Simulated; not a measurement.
# KMgF3 (Pm-3m): the gap up the ladder of methods, part 2 of 2

What gap does each level of theory give for KMgF3 (Pm-3m), and in what time?

Density functionals, hybrids and G0W0, plane waves, PAW. Known limits of the many-body steps: finite bands, screening cutoff and k mesh; no spin-orbit coupling in G0W0.

So far. Step 6 (HSE06 on the 4×4×4 mesh): Over mesh and listed points the gap is 9.575 eV, from k = (0.500, 0.500, 0.500) to k = Γ. The least direct gap found is 9.879 eV, at k = Γ. HSE06 against PBE: 9.575 − 7.334 = +2.241 eV. The runs also differ in mesh (6×6×6 and 4×4×4), so how much of this comes from the functional alone is not known. Step 7 (PBE0 on the 4×4×4 mesh): Over mesh and listed points the gap is 10.340 eV, from k = (0.500, 0.500, 0.500) to k = Γ. The least direct gap found is 10.641 eV, at k = Γ.

In doubt: masses and optical values from hybrid runs of this build are listed as unsure (step 10), which bears on the screening that GW takes from such a start.

## (8) DDH-PBE0 on the 4×4×4 mesh

The input asks for a share of exact exchange of one over the crystal's ε∞, which the program works out first.

This step: DFT, dielectric-dependent PBE0 (fraction 1/eps_inf of PBE), plane waves, PAW; PAW set soft_1.

The input, input.yaml:

```yaml
crystal:
  lattice:
    - [3.9859, 0.0, 0.0]
    - [0.0, 3.9859, 0.0]
    - [0.0, 0.0, 3.9859]
  atoms:
    - { symbol: K, position: [0.5, 0.5, 0.5] }
    - { symbol: Mg, position: [0.0, 0.0, 0.0] }
    - { symbol: F, position: [0.5, 0.0, 0.0] }
    - { symbol: F, position: [0.0, 0.5, 0.0] }
    - { symbol: F, position: [0.0, 0.0, 0.5] }
  host: atoms
kpoints:
  mp_grid: { grid: [4, 4, 4] }
  band_path:
    path: [[0.0, 0.0, 0.0], [0.0, 0.5, 0.0], [0.5, 0.5, 0.0], [0.5, 0.5, 0.5]]
    npoints: 1
hamiltonian:
  xc:
    exchange: pbe
    correlation: pbe
    exx: { coeff: inverse_dielectric }
  pseudopotentials: { kind: paw, paw: { folder: soft_1 } }
scf:
  occupations: { method: fixed }
  n_extra_bands: 5
output:
  eigenvalues: true
```

On the command line:

```console
> dft run input.yaml --threads 2 --pin off --max-ram 92160MiB --backend cuda --events-out ev --progress --plain --runs-dir out --devices 1 --max-vram 13GiB
```

Numbers of over 12 decimals in the logs are rounded to 6 here.

Output:

```text
[...]
the fraction of exact exchange is that of a crystal of K1Mg1F3
GPUs: using 1 of 1 available (devices: 1).
[...]
a weight of exact exchange comes from the crystal, and the text's number only plans the run
Solving k-mesh 4×4×4 for the fraction of exact exchange
[...]
Fermi energy:    -1.294023 eV
[...]
--- Band table (eV; the first three rows and the last of 10) ---
  k-point 0: bands = [... 16 lower, -1.9940, -1.5779, -1.5779, -1.5779, 11.8480, 14.7750, 14.7750, 17.2898, ... 1 higher]
  k-point 1: bands = [... 16 lower, -2.1062, -2.1062, -1.7017, -1.7017, 12.9094, 15.3370, 15.3969, 17.6220, ... 1 higher]
  k-point 2: bands = [... 16 lower, -2.2244, -2.2221, -1.8268, -1.8268, 14.7739, 15.2763, 15.9633, 18.0556, ... 1 higher]
  k-point 9: bands = [... 16 lower, -2.3682, -1.2940, -1.2940, -1.2940, 15.3123, 15.3123, 15.3123, 18.6895, ... 1 higher]
[key lines of the parts left out:]
Free energy (F): -5897.874866 eV
```

Elapsed: 16 s, on 1 × NVIDIA H100 80GB HBM3 (shared by 6 runs) with 2 threads of AMD EPYC 7R13 (Zen 3), shared host; peak memory 1.2 GiB; 17 s of CPU time.

This step gave:

```
gap                     : 13.14 eV
valence top at          : R
conduction bottom at    : Γ
least direct gap        : 13.43 eV
exact-exchange fraction : 0.4776
```

Over mesh and listed points the gap is 13.142 eV, from k = (0.500, 0.500, 0.500) to k = Γ. The least direct gap found is 13.426 eV, at k = Γ. DDH-PBE0 against PBE0: 13.142 − 10.340 = +2.802 eV, with the same mesh, files and cutoff, and both edges at the same k points.

## (9) G0W0@PBE, 4×4×4 mesh, 406 empty bands, screening to 200 eV, PAW set soft_1 files

G0W0 replaces the xc potential by a self-energy built once from the orbitals of the start. Levels are corrected in the window of bands that the input names, at points of the mesh.

This step: G0W0 on PBE, plane waves, PAW; PAW set soft_1.

The input, input.yaml:

```yaml
crystal:
  lattice:
    - [3.9859, 0.0, 0.0]
    - [0.0, 3.9859, 0.0]
    - [0.0, 0.0, 3.9859]
  atoms:
    - { symbol: K, position: [0.5, 0.5, 0.5] }
    - { symbol: Mg, position: [0.0, 0.0, 0.0] }
    - { symbol: F, position: [0.5, 0.0, 0.0] }
    - { symbol: F, position: [0.0, 0.5, 0.0] }
    - { symbol: F, position: [0.0, 0.0, 0.5] }
kpoints:
  mp_grid: { grid: [4, 4, 4] }
hamiltonian:
  xc: pbe
  pseudopotentials: { kind: paw, paw: { folder: soft_1 } }
scf:
  occupations: { method: fixed }
gw:
  n_empty_bands: 406
  ecut_chi: 200.0
  qp_bands: [v2, c2]
  qp_kpoints: band_edges
  screening: { model: contour_deformation }
```

Output:

```text
GPUs: using 1 of 1 available (devices: 1).
[...]
GPU FFT provider: cuFFT
GPU libraries: cuBLAS 13.8.2, cuFFT 12.4.0, cuSOLVER 12.3.4
Crystal: 5 atoms, lattice volume = 63.326 Å³
Basis set: ecut = 420 eV, 1237 PW (Γ)
Bands: 25, of which v1, the nominal top of the filled ones, is band 20 counted from 1 (19 counted from 0)
Symmetry: 48 space group operations
[...]
k-points: 10 of 64
[...]
1    22     13.4064    -5.8786    -3.5546   -11.4573  0.8856    15.4503    15.4306  root
[...]
9    19      2.8226   -32.0704     5.2878   -24.1569  0.8076     0.1369     0.1968  root
     9    20      2.8226   -32.0704     5.2878   -24.1569  0.8076     0.1369     0.1968  root
     9    21     13.2845    -6.2326    -3.6462   -11.9028  0.8864    15.3278    15.3086  root
     9    22     13.2845    -6.2326    -3.6462   -11.9028  0.8864    15.3278    15.3086  root
[key lines of the parts left out:]
SCF converged after 8 iterations
Free energy (F): -5894.704414 eV
Fermi energy:    2.822569 eV
```

Wall time 21 s (1 × NVIDIA H100 80GB HBM3 (shared by 6 runs) with 2 threads); peak memory 1.4 GiB; 17 s of CPU time.

Numbers from this step:

```yaml
bands_summed: 426
rpa_eps_infinity_on_this_mesh_eigenvalues: 2.007, 2.007, 2.007
plane_waves_in_the_screening_matrix: 437
g0w0_gap_over_the_corrected_points: 11.34 eV
k_of_the_valence_top: -0.5, -0.5, -0.5
k_of_the_conduction_bottom: 0, 0, 0
starting_gap_on_the_mesh: 7.334 eV
z_at_the_valence_top: 0.8076
z_at_the_conduction_bottom: 0.8898
least_direct_g0w0_gap_over_the_corrected_points: 11.67 eV
```

Over all 10 irreducible mesh points the G0W0 gap is 11.335 eV, from k = (-0.500, -0.500, -0.500) to k = Γ. The PBE gap of this run on the mesh is 7.334 eV. The two states that bound the G0W0 gap lie that far apart at the start, so the correction of the gap is 11.335 − 7.334 = +4.001 eV.

## (10) G0W0@HSE06, 4×4×4 mesh, 189 empty bands, screening to 120 eV, PAW set soft_1 files

This step: G0W0 on HSE06, plane waves, PAW; PAW set soft_1.

Changes to input.yaml since step 9:

```diff
@@ -14,3 +14,3 @@
 hamiltonian:
-  xc: pbe
+  xc: hse06
   pseudopotentials: { kind: paw, paw: { folder: soft_1 } }
@@ -19,4 +19,4 @@
 gw:
-  n_empty_bands: 406
-  ecut_chi: 200.0
+  n_empty_bands: 189
+  ecut_chi: 120
   qp_bands: [v2, c2]
```

Output:

```text
GPUs: using 1 of 1 available (devices: 1).
[...]
GPU FFT provider: cuFFT
GPU libraries: cuBLAS 13.8.2, cuFFT 12.4.0, cuSOLVER 12.3.4
Crystal: 5 atoms, lattice volume = 63.326 Å³
Basis set: ecut = 420 eV, 1237 PW (Γ)
Bands: 25, of which v1, the nominal top of the filled ones, is band 20 counted from 1 (19 counted from 0)
Symmetry: 48 space group operations
[...]
k-points: 10 of 64
[...]
1    21     11.7221    -7.5998    -3.0113   -11.9161  0.9053    13.0320    13.0271  root
     1    22     14.0575    -5.4571    -3.0976   -10.2342  0.9069    15.7460    15.7370  root
[...]
9    19      1.1116   -32.0769     4.7329   -25.9870  0.8415    -0.2558    -0.2455  root
     9    20      1.1116   -32.0769     4.7329   -25.9870  0.8415    -0.2558    -0.2455  root
     9    21     13.9864    -5.9384    -3.2255   -10.8397  0.9070    15.6711    15.6622  root
     9    22     13.9864    -5.9384    -3.2255   -10.8397  0.9070    15.6711    15.6622  root
[key lines of the parts left out:]
Free energy (F): -5895.551877 eV
Fermi energy:    1.111555 eV
```

Elapsed: 21 s, on 1 × NVIDIA H100 80GB HBM3 (shared by 6 runs) with 2 threads; peak memory 1.3 GiB; 22 s of CPU time.

Numbers from this step:

- bands summed: 209
- RPA ε∞ on this mesh (eigenvalues): 1.833, 1.833, 1.833
- plane waves in the screening matrix: 179
- G0W0 gap over the corrected points: 12.12 eV
- k of the valence top: -0.5, -0.5, -0.5
- k of the conduction bottom: 0, 0, 0
- starting gap on the mesh: 9.575 eV
- Z at the valence top: 0.8415
- Z at the conduction bottom: 0.9093
- least direct G0W0 gap over the corrected points: 12.45 eV

Over all 10 irreducible mesh points the G0W0 gap is 12.122 eV, from k = (-0.500, -0.500, -0.500) to k = Γ. The HSE06 gap of this run on the mesh is 9.575 eV. The two states that bound the G0W0 gap lie that far apart at the start, so the correction of the gap is 12.122 − 9.575 = +2.547 eV. G0W0@HSE06 against G0W0@PBE with 209 bands (a further run, in the table below): 12.122 − 11.170 = +0.952 eV, with the same mesh, files and cutoffs, and both edges at the same k points.

## (11) G0W0@PBEsol, 4×4×4 mesh, 189 empty bands, screening to 120 eV, PAW set soft_1 files

This step: G0W0 on PBEsol, plane waves, PAW; PAW set soft_1.

Changes to input.yaml since step 10:

```diff
@@ -14,4 +14,4 @@
 hamiltonian:
-  xc: hse06
-  pseudopotentials: { kind: paw, paw: { folder: soft_1 } }
+  xc: pbesol
+  pseudopotentials: { kind: paw, paw: { folder: soft_1 }, xc_functional: pbe }
 scf:
```

Output:

```text
GPUs: using 1 of 1 available (devices: 1).
[...]
GPU FFT provider: cuFFT
GPU libraries: cuBLAS 13.8.2, cuFFT 12.4.0, cuSOLVER 12.3.4
Crystal: 5 atoms, lattice volume = 63.326 Å³
Basis set: ecut = 420 eV, 1237 PW (Γ)
Bands: 25, of which v1, the nominal top of the filled ones, is band 20 counted from 1 (19 counted from 0)
Symmetry: 48 space group operations
[...]
k-points: 10 of 64
[...]
1    22     13.1771    -5.8372    -3.5008   -11.5551  0.8845    15.4193    15.3942  root
[...]
9    19      2.7160   -31.9934     5.5115   -24.0056  0.8089     0.1855     0.2397  root
     9    20      2.7160   -31.9934     5.5115   -24.0056  0.8089     0.1855     0.2397  root
     9    21     13.0378    -6.2214    -3.6278   -12.0510  0.8854    15.2637    15.2396  root
     9    22     13.0378    -6.2214    -3.6278   -12.0510  0.8854    15.2637    15.2396  root
[key lines of the parts left out:]
SCF converged after 8 iterations
Free energy (F): -5837.499730 eV
Fermi energy:    2.715981 eV
```

The job ended after 8.7 s (1 × NVIDIA H100 80GB HBM3 (shared by 6 runs) with 2 threads; peak memory 1.1 GiB; 6.8 s of CPU time).

Numbers from this step:

```yaml
bands_summed: 209
rpa_eps_infinity_on_this_mesh_eigenvalues: 2.042, 2.042, 2.042
plane_waves_in_the_screening_matrix: 179
g0w0_gap_over_the_corrected_points: 11.17 eV
k_of_the_valence_top: -0.5, -0.5, -0.5
k_of_the_conduction_bottom: 0, 0, 0
starting_gap_on_the_mesh: 7.146 eV
z_at_the_valence_top: 0.8089
z_at_the_conduction_bottom: 0.8890
least_direct_g0w0_gap_over_the_corrected_points: 11.51 eV
```

Over all 10 irreducible mesh points the G0W0 gap is 11.175 eV, from k = (-0.500, -0.500, -0.500) to k = Γ. The PBEsol gap of this run on the mesh is 7.146 eV. The two states that bound the G0W0 gap lie that far apart at the start, so the correction of the gap is 11.175 − 7.146 = +4.029 eV. G0W0@PBEsol against G0W0@HSE06 with 209 bands: 11.175 − 12.122 = −0.947 eV, with the same mesh, files and cutoffs, and both edges at the same k points.

## (12) The ladder

Each gap is the least one over the points named; times are wall times on shared hosts, not benchmarks. A G0W0 time includes the run's own self-consistent start. Runs with listed points see these and the mesh alone, so an edge that moves elsewhere is missed. Rows marked * are further runs, not shown as steps, whose inputs differ from the G0W0 step on the same start in the columns given; solver thresholds can differ too. Symmetry makes (0.500, 0.500, 0.500) and (-0.500, -0.500, -0.500) one point.

```csv
level,mesh,"files, cutoff","bands summed, screening",points,gap (eV),valence top,conduction bottom,least direct gap (eV),time
LDA,6×6×6,"soft_1 PAW, 420 eV",-,mesh and listed points,6.981,"(0.500, 0.500, 0.500)",Γ,7.306,4.8 s
PBEsol,6×6×6,"soft_1 PAW, 420 eV",-,mesh and listed points,7.146,"(0.500, 0.500, 0.500)",Γ,7.469,3.2 s
PBE,6×6×6,"soft_1 PAW, 420 eV",-,mesh and path,7.334,"(0.500, 0.500, 0.500)",Γ,7.655,9.2 s
r2SCAN,6×6×6,"soft_1 PAW, 500 eV",-,mesh and listed points,8.276,"(0.500, 0.500, 0.500)",Γ,8.591,3.8 s
HSE06,4×4×4,"soft_1 PAW, 420 eV",-,mesh and listed points,9.575,"(0.500, 0.500, 0.500)",Γ,9.879,11 s
PBE0,4×4×4,"soft_1 PAW, 420 eV",-,mesh and listed points,10.340,"(0.500, 0.500, 0.500)",Γ,10.641,8.3 s
DDH-PBE0,4×4×4,"soft_1 PAW, 420 eV",-,mesh and listed points,13.142,"(0.500, 0.500, 0.500)",Γ,13.426,16 s
G0W0@PBE*,4×4×4,"soft_1 PAW, 420 eV","86, 60 eV",all 10 irreducible mesh points,11.329,"(-0.500, -0.500, -0.500)",Γ,11.629,7.5 s
G0W0@PBE*,4×4×4,"soft_1 PAW, 420 eV","209, 120 eV",all 10 irreducible mesh points,11.170,"(-0.500, -0.500, -0.500)",Γ,11.505,16 s
G0W0@PBE,4×4×4,"soft_1 PAW, 420 eV","426, 200 eV",all 10 irreducible mesh points,11.335,"(-0.500, -0.500, -0.500)",Γ,11.673,21 s
G0W0@HSE06,4×4×4,"soft_1 PAW, 420 eV","209, 120 eV",all 10 irreducible mesh points,12.122,"(-0.500, -0.500, -0.500)",Γ,12.449,21 s
G0W0@PBEsol,4×4×4,"soft_1 PAW, 420 eV","209, 120 eV",all 10 irreducible mesh points,11.175,"(-0.500, -0.500, -0.500)",Γ,11.507,8.7 s
```

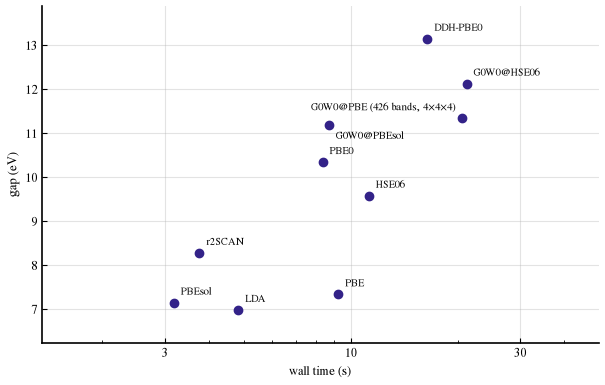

Gap against wall time for the runs shown as steps.

## (13) What came out

```yaml
lda_over_mesh_and_listed_points: 6.981 eV
pbesol_over_mesh_and_listed_points: 7.146 eV
pbe_over_mesh_and_path: 7.334 eV
r2scan_over_mesh_and_listed_points: 8.276 eV
hse06_over_mesh_and_listed_points: 9.575 eV
pbe0_over_mesh_and_listed_points: 10.340 eV
ddh_pbe0_over_mesh_and_listed_points: 13.142 eV
g0w0_pbe_426_bands_4x4x4_over_all_10_irreducible_mesh_points: 11.335 eV
g0w0_hse06_over_all_10_irreducible_mesh_points: 12.122 eV
g0w0_pbesol_over_all_10_irreducible_mesh_points: 11.175 eV
known_limits: finite bands, screening cutoff and k mesh; no spin-orbit coupling in G0W0
```

What this shows: The rows run from 6.981 eV (LDA) to 13.142 eV (DDH-PBE0). They differ in mesh, plane-wave cutoff, bands and screening cutoff of G0W0 and the points over which the gap was sought as well as in level, so only pairs that share these are like for like. PBEsol against LDA: 7.146 − 6.981 = +0.165 eV, with the same mesh, files and cutoff, and both edges at the same k points. PBE against PBEsol: 7.334 − 7.146 = +0.188 eV, with the same mesh, files and cutoff, and both edges at the same k points. PBE0 against HSE06: 10.340 − 9.575 = +0.765 eV, with the same mesh, files and cutoff, and both edges at the same k points. DDH-PBE0 against PBE0: 13.142 − 10.340 = +2.802 eV, with the same mesh, files and cutoff, and both edges at the same k points. G0W0@HSE06 against G0W0@PBE with 209 bands: 12.122 − 11.170 = +0.952 eV, with the same mesh, files and cutoffs, and both edges at the same k points. G0W0@PBEsol against G0W0@HSE06 with 209 bands: 11.175 − 12.122 = −0.947 eV, with the same mesh, files and cutoffs, and both edges at the same k points. The dielectric-dependent hybrid took 0.478 of exact exchange, against 0.25 in PBE0. G0W0@PBE (426 bands, 4×4×4) moves the gap of its own start on the mesh by 11.335 − 7.334 = +4.001 eV, between the same two levels. Both edges that PBE shows over mesh and path lie at k points where levels were corrected. Levels at other points were not corrected, so a lower G0W0 gap elsewhere in the zone is not ruled out. G0W0@HSE06 moves the gap of its own start on the mesh by 12.122 − 9.575 = +2.547 eV, between the same two levels. Both edges that HSE06 shows over mesh and listed points lie at k points where levels were corrected. Levels at other points were not corrected, so a lower G0W0 gap elsewhere in the zone is not ruled out. G0W0@PBEsol moves the gap of its own start on the mesh by 11.175 − 7.146 = +4.029 eV, between the same two levels. Both edges that PBEsol shows over mesh and listed points lie at k points where levels were corrected. Levels at other points were not corrected, so a lower G0W0 gap elsewhere in the zone is not ruled out. For G0W0@PBE: from 86 bands and 60 eV to 426 bands and 200 eV the gap moves by 11.335 − 11.329 = +0.006 eV (rung by rung 11.329, 11.170, 11.335 eV); bands and screening cutoff rise together, so their parts are not told apart. The gap turns back along the series (11.329, 11.170, 11.335 eV), so no line is drawn and the limit is not known. The other G0W0 rows are shown at one basis each (209 bands), so their distance from the limit is not known here. The G0W0 runs are scalar-relativistic. This is the ideal cubic cell; tilts or off-centring, which many perovskites show locally, are not in it. No pair of G0W0 runs that differ in the mesh alone is shown (4×4×4 is a supercell whose nearest images lie 16 Å apart), so the error from the mesh is not known here. G0W0@PBE runs of this series with other atomic data on the same mesh, not shown as steps, give 11.169 eV (hard PAW, 1050 eV, 209 bands, screening to 120 eV; the table's row with the same empty bands and screening cutoff has 11.170 eV); where bands and cutoffs differ too, the part of the files is not isolated.

[Paths, hosts, dates, memory and timing lines, banners, echoed tables and standing remarks are left out of the program output.]

[Logs are printed without paths, hosts, clocks, repeated set-up lines and the standing remarks that a program may print on its own settings, such as how far it seeks lower states.]

[Runs of the session that timed out or met a known fault of the program may be left out.]

[Cells called generated may have been cut or substituted from an entry of the Crystallography Open Database or the Materials Project.]

[Hosts, paths, dates, database ids (printed as entryN), source tags and the programs' standing remarks are cut or masked in the printed files.]

[Where an RPA ε∞ is given, it is that of the G0W0 mesh and is not shown converged in it. Names of k-points follow the symmetry that the program found, which can be lower than the space group named. Band edges on a path are those of the sampled points; other points can move an edge, and change direct to indirect where valleys lie close.]

[Hybrid gaps are those of their k-mesh and are not shown converged in it.]
